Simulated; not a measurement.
# Si2N+ (quintet): inputs that go wrong

3 inputs are run for Si2N+ (quintet) as typed; the log has to tell whether the result can be used and what must change.

The runs use an electronic-structure code, Gaussian basis; the settings change from run to run.

22 further runs of the same task are left out: 1 for a known fault of the program, 10 that didn't finish, 11 set aside as unsound or not needed. Runs told in other sessions of the task aren't counted.

## (1) The geometry

The geometry is a PBE0/def2-TZVP stationary point (not a proven minimum) of the parent state, kept for this charge and spin.

3 atoms, charge 1, spin multiplicity 5.

Atoms are counted from 1 here; the program's logs count them from 0.

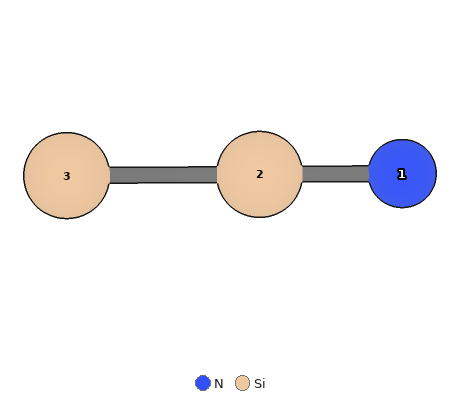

The geometry (nitrogen blue, silicon light orange); atoms are numbered from 1 in the order of the file.

## (2) Try 1

in.yaml reads:

```yaml
crystal:
  periodic: [false, false, false]
  atoms:
    - {symbol: N, position_ang: [0.000000, 0.000000, -1.854900]}
    - {symbol: Si, position_ang: [0.000000, 0.000000, -0.194400]}
    - {symbol: Si, position_ang: [0.000000, 0.000000, 2.049300]}
basis:
  gaussian: {orbitals: cc-pVDZ}
total_charge: 1
magnetization: {spin_polarized: false, initial_magnetization: 4}
hamiltonian: {xc: r2scan}
correlation: {active_space: {window: {electrons: 6, orbitals: 6}}}
scf: {omitted_lower_state_checks: [cluster_reference]}
```

The run is started by

```
$ dft run in.yaml --threads 1 --pin off --events-out ev --progress --plain --max-ram 2393MiB
```

What it wrote:

```text
Error: invalid value for `correlation.active_space`: it starts from restricted Hartree–Fock orbitals; set hamiltonian.xc: hf without magnetization.spin_polarized
```

Run time: 0.03 s. Hardware: 1 thread of Arm Neoverse V1, shared host.

Diagnosis: The run was refused. An active space is asked on a functional's orbitals. Cure: start from Hartree-Fock.

## (3) Try 2

in.yaml reads:

```yaml
crystal:
  periodic: [false, false, false]
  atoms:
    - {symbol: N, position_ang: [0.000000, 0.000000, -1.854900]}
    - {symbol: Si, position_ang: [0.000000, 0.000000, -0.194400]}
    - {symbol: Si, position_ang: [0.000000, 0.000000, 2.049300]}
basis:
  gaussian: {orbitals: def2-SVP, point_charges: [{charge: 0.50, position_ang: [2.828, 0.155, 0.079]}]}
total_charge: 1
magnetization: {spin_polarized: false, initial_magnetization: 4}
correlation: {method: sc_nevpt2, electrons: outside_noble_gas, active_space: {window: {electrons: 6, orbitals: 6}, states: [{multiplicity: 5, weights: [-1, 1]}]}}
accuracy: high
```

Same command.

What it wrote:

```text
Error: set 0 asks for 2 states and needs as many positive weights; it has [-1.0, 1.0]
```

It took 0.03 s on 1 thread of Arm Neoverse V1, shared host.

What is wrong: The run was refused. The list of states asked for (weights, spin or count) can't be met. Cure: mend what the message names.

## (4) Try 3

in.yaml reads:

```yaml
crystal:
  periodic: [false, false, false]
  atoms:
    - {symbol: N, position_ang: [0.000000, 0.000000, -0.981613]}
    - {symbol: Si, position_ang: [0.000000, 0.000000, -0.102876]}
    - {symbol: Si, position_ang: [0.000000, 0.000000, 1.084490]}
basis:
  gaussian: {orbitals: cc-pVDZ}
total_charge: 1
magnetization: {spin_polarized: true, initial_magnetization: 4}
correlation: {method: bccd, electrons: outside_noble_gas}
```

The command is unchanged.

What it wrote (excerpt; [...] marks lines left out):

```text
Functional definition: HF
  name "HF"
  cite "Fock, Z. Phys. 61, 126 (1930) doi:10.1007/BF01340294"
  parent pbe
[...]
514 factors; integrals over basis functions are off by at most 7.3e-4 eV
[...]
mean field -17106.58413246 eV, -628.6553716088 hartree, gradient 2.0e-6 eV, S^2 6.020103; 0 other end points of the search recorded, 0 dependent functions left out
11 core orbitals not correlated: weight in the atoms' cores, before any rotation towards them, 0.997 or more for the frozen orbitals, at most 0.001 for the correlated occupied ones
reference -17106.58413246 eV, -628.6553716088 hartree; 8, 4 occupied and 31, 35 virtual orbitals, 514 factors
second order -5.48013376 eV of doubles, -0.00000000 eV of singles
cycle   1  -6.04372024 eV  change   -5.6e-1 eV  update   7.3e-2
[...]
cycle  11  -6.26947507 eV  change    8.5e-7 eV  update   3.1e-6
Total energy: -17112.85360753 eV, -628.8857705680 hartree
```

It took 2 s on 1 thread of Arm Neoverse V1, shared host.

Diagnosis: The run converged, which proves nothing about the input. The coordinates are scaled by the bohr-ångström factor. The shortest distance is 0.88 Å, against 1.66 Å in the geometry of step 1. Its energy belongs to another geometry. Cure: restore the coordinates in ångström.

## (5) Summary

```csv
try,level,ended,cause,time
1,"CASSCF(6,6)/cc-pVDZ",refused,an active space is asked on a functional's orbitals,0.03 s
2,"NEVPT2(6,6)/def2-SVP",refused,"the list of states asked for (weights, spin or count) can't be met",0.03 s
3,BCCD on UHF/cc-pVDZ,converged,the coordinates are scaled by the bohr-ångström factor,2 s
```

2 refused, 1 converged. The input that converges on a wrong geometry or spin is the dangerous one: no error points at it, so geometry and ⟨S²⟩ have to be checked.
